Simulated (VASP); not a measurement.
# Co3SiSb2: accuracy against cost in the PAW data sets and plane-wave cutoff, part 5 of 5

A convergence test on Co3SiSb2: the PAW data sets and plane-wave cutoff. The atoms are off their equilibrium sites, so that forces can be compared too. The series runs use LDA, on a cell relaxed with PBE. The cell is invented: it takes the structure of a Materials Project entry for Y2Co3Si (space group 166 there), with some of its atoms replaced by other elements, volume scaled by an estimate. It may not be a known or stable phase. Left out of this account: 1 further run (self-consistent run: it ended just at its time limit, and its output was not read).

VASP 6.6.1, plane waves and PAW; the level of theory is named at each step.

Still holding for the runs below: The k-mesh is coarse for a metal.

So far. Step 14 (Plane-wave cutoff: ENCUT = 430): Against the run before the energy moves by +2.71 meV an atom and the pressure by +0.11 GPa, after 18 cycles in 1.7 min.

## Step 15: Plane-wave cutoff: ENCUT = 540

Level of this step: LDA, spin-polarised from a ferromagnetic start; plane waves and PAW (Sb, Co, Si); invented cell (VASP).

INCAR

```
SYSTEM = Co3SiSb2
PREC = Accurate
ENCUT = 540
EDIFF = 1E-06
NELM = 100
ISMEAR = -1
SIGMA = 0.05
LREAL = .FALSE.
ALGO = Normal
GGA = CA
ISPIN = 2
MAGMOM = 0 0 2 2 2 0
LMAXMIX = 4
LORBIT = 11
LWAVE = .FALSE.
LCHARG = .FALSE.
KPAR = 2
ISIF = 2
```

POSCAR

```
Co3SiSb2
1.0
    2.6191308504      1.5121557737      3.7194397073
   -2.6191308504      1.5121557737      3.7194397073
    0.0000000000     -3.0243115473      3.7194397073
Sb Co Si
2 3 1
Direct
    0.6467680000      0.6228300000      0.6372960000
    0.3711970000      0.3501030000      0.3809980000
   -0.0061760000      0.4981570000      0.0010910000
    0.5098430000      0.0042610000     -0.0073930000
    0.0071560000     -0.0030960000      0.4947410000
    0.0069740000     -0.0030540000     -0.0017450000
```

KPOINTS

```
Automatic mesh
0
Gamma
5 5 5
0 0 0
```

Potentials, in the order of the species: Sb, Co and Si (PBE family, release 64).

Launch:

```sh
$ mpirun -np 2 vasp_std
```

The program printed:

```text
[... set-up lines as in an earlier step ...]
 entering main loop
       N       E                     dE             d eps       ncg     rms          rms(c)
DAV:   1     0.261633044502E+03    0.26163E+03   -0.17149E+04  6804   0.160E+03
DAV:   2    -0.236063376346E+02   -0.28524E+03   -0.27758E+03  6810   0.346E+02
DAV:   3    -0.415936060802E+02   -0.17987E+02   -0.16919E+02  8015   0.102E+02
DAV:   4    -0.424291962405E+02   -0.83559E+00   -0.82127E+00  8624   0.197E+01
[...]
DAV:  16    -0.395661725604E+02    0.11911E-05   -0.35479E-05 10210   0.646E-02    0.318E-02
DAV:  17    -0.395661764360E+02   -0.38756E-05   -0.19862E-05  9025   0.486E-02    0.104E-02
DAV:  18    -0.395661770899E+02   -0.65390E-06   -0.31585E-06  4541   0.190E-02
   1 F= -.39566177E+02 E0= -.39543633E+02  d E =-.450878E-01  mag=     0.0010
```

Elapsed: 2.9 min, on 2 MPI ranks of Intel Xeon 6975P-C (Granite Rapids), shared host; peak memory 0.73 GiB.

OUTCAR, selected parts (step 15):

```text
  Total       -4.0280386     -4.4866927     -5.2639201     -0.0178516      0.4260828      0.1438400
  in kB      -73.0166165    -81.3306797    -95.4195513     -0.3235973      7.7236412      2.6074013
  external PRESSURE =     -83.2556158 kB  Pullay stress =       0.0000000 kB

 POSITION                                       TOTAL-FORCE (eV/Angst)
 -----------------------------------------------------------------------------------
      0.06270     -0.00755      7.09258        -0.095877     -0.119456     -0.032996
      0.05525     -0.06154      4.09993        -0.003760      0.255728     -0.035261
      1.29822      2.25281      5.55339         0.047922     -0.090864      0.156504
      1.32419     -2.22455      5.60412        -0.215182      0.099962     -0.043554
     -2.59228      0.02204      5.57470         0.128929     -0.056197      0.002006
     -2.59287     -1.50095      7.44697         0.137968     -0.089174     -0.046699
 -----------------------------------------------------------------------------------
    total drift:                               -0.000067     -0.000166     -0.000074

  FREE ENERGIE OF THE ION-ELECTRON SYSTEM (eV)
  ---------------------------------------------------
  free  energy   TOTEN  =       -39.5661770899 eV

  energy  without entropy=      -39.5210892591  energy(sigma->0) =      -39.54363317

 magnetization (x)
# of ion       s       p       d       tot
------------------------------------------
    1        0.000  -0.000  -0.000  -0.000
    2        0.000  -0.000  -0.000   0.000
    3        0.000   0.000   0.002   0.002
    4        0.000   0.000   0.001   0.001
    5       -0.000  -0.000  -0.000  -0.000
    6       -0.000  -0.000   0.000  -0.000
--------------------------------------------------
tot          0.000  -0.000   0.002   0.002

[... 1 part as in an earlier step ...]

[... 2 further parts left out ...]
[key lines of the parts left out:]
E-fermi :  10.8258
```

Against the run before the energy moves by +0.38 meV an atom and the pressure by +0.06 GPa, after 18 cycles in 2.9 min.

## Step 16: The plane-wave cutoff series as a table

This step: convergence of LDA results with the cutoff; plane waves and PAW; invented cell (VASP 6.6.1).

Derived from the runs above.

Differences are taken from the run with ENCUT = 540. Results of the series, by row:

| setting | status | energy less the reference (meV/atom) | pressure (GPa) | largest force difference (meV/Å) | moment (μB) | SCF cycles | wall time (s) |
| --- | --- | --- | --- | --- | --- | --- | --- |
| ENCUT = 160 | converged | 1278 | -170.5 | 217.3 | -0.001006 | 17 | 28 |
| ENCUT = 200 | converged | 167.7 | -46.1 | 117.1 | 0.001107 | 19 | 37 |
| ENCUT = 240 | converged | 12.63 | -14.51 | 5.456 | 0.001119 | 19 | 32 |
| ENCUT = 270 | converged | -0.401 | -9.322 | 7.959 | 0.002438 | 18 | 73 |
| ENCUT = 310 | converged | -4.103 | -8.319 | 5.112 | 0.002352 | 18 | 81 |
| ENCUT = 350 | converged | -3.089 | -8.498 | 2.682 | 0.002385 | 18 | 123 |
| ENCUT = 430 | converged | -0.3809 | -8.385 | 0.321 | 0.002392 | 18 | 103 |
| ENCUT = 540 | converged | 0 | -8.326 | 0 | 0.002361 | 18 | 175.1 |

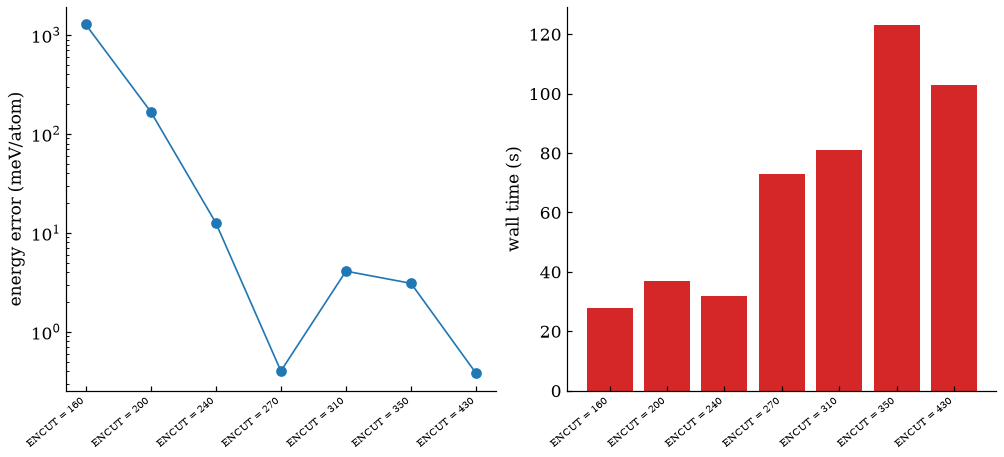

The energy error in size, against the reference run (errors under 0.01 are drawn at 0.01), and the wall time by setting.

## Step 17: Results

```json
{
 "spread of the pressure over the PAW data sets": "0.929 GPa",
 "plane-wave cutoff from which the energy stays within 10 meV/atom of the reference": "ENCUT = 270",
 "plane-wave cutoff from which the energy stays within 1 meV/atom of the reference": "ENCUT = 430",
 "plane-wave cutoff from which the pressure stays within 0.2 GPa of the reference": "ENCUT = 310",
 "spread of the pressure over the plane-wave cutoff": "162 GPa",
 "spread of the energy over the plane-wave cutoff": "1282 meV/atom"
}
```

What this shows: The choice of data set moves the pressure between -9.41 GPa (semicore 64: Sb Co_sv Si) and -8.48 GPa (minimal 64: Sb Co Si); the cutoffs differ too (400 and 510 eV). From ENCUT = 430 on, the energy stays within 1 meV an atom of the reference, at 59 % of its time. The pressure holds within 0.2 GPa from ENCUT = 310 on. These cutoffs are 0.6 to 2 times the default of the data sets, about 270 eV; at the default the run is off by -0.4 meV an atom, -1.00 GPa, 8.0 meV/Å in forces, and at 1.3 times by -3.1 meV an atom, -0.17 GPa, 2.7 meV/Å in forces. Energy differences between like cells converge faster than these totals. Differences are taken from the run with ENCUT = 540, which is itself not the exact limit. Data sets differ in their zero of energy, so energies are not compared. gw 64: Sb_d_GW Co_sv_GW Si_GW did not converge. The runs at ENCUT = 160; ENCUT = 200; ENCUT = 240 are over 30 meV an atom or 2 GPa off and describe the material poorly.

[Lines on the potential files, build, host, timing and source positions are cut from VASP's logs without a mark.]

[Logs are printed without paths, hosts, clocks, repeated set-up lines and the standing remarks that a program may print on its own settings, such as how far it seeks lower states.]

[Hosts, paths, dates, database ids (printed as entryN), source tags and the programs' standing remarks are cut or masked in the printed files.]

[A measured line is paired with the nearest computed mode of its activity, which favours agreement.]

[In band tables of VASP the shares of atoms and orbitals are scaled to a sum of 1 inside the atoms' spheres.]
